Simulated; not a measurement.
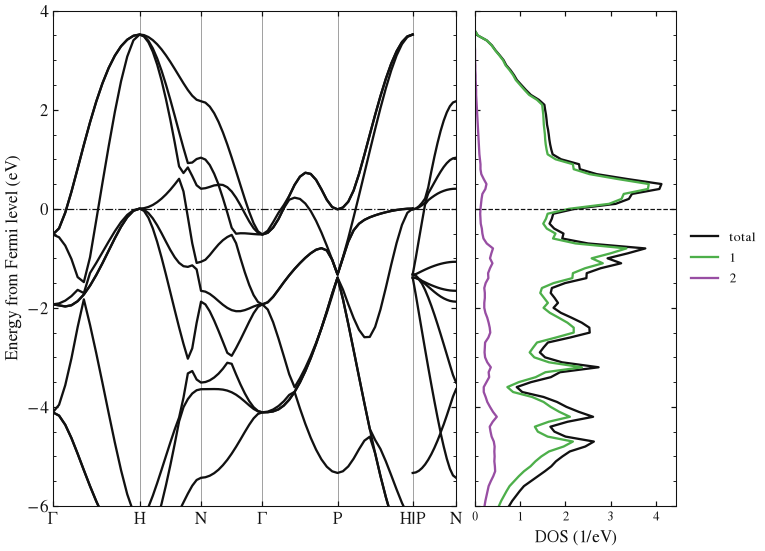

Band structure and density of states. Energies are counted from the Fermi level. The partial curves are projected on Löwdin-orthogonalised atomic shells.

The material is B, space group Im-3m, 6 atoms in the cell.

DFT PBE, scalar-relativistic, plane waves, PAW, no spin polarisation, 12×12×12 k mesh, 420 eV cutoff, Gaussian smearing of 0.1 eV.

> Assign each number in the legend. The candidates: B 2p, B 2s.

1 is B 2p; 2 is B 2s.

> Metal, semiconductor or insulator?

A metal: bands cross the Fermi level along this path.

The structure is an invented one, so it need not be a known or stable phase.

The PBE single point behind this (6 atoms in its input) needed 38 s on one thread of Intel Xeon Platinum 8488C (Sapphire Rapids), with a peak memory of 0.43 GiB. The host was shared, and the program was a development build.
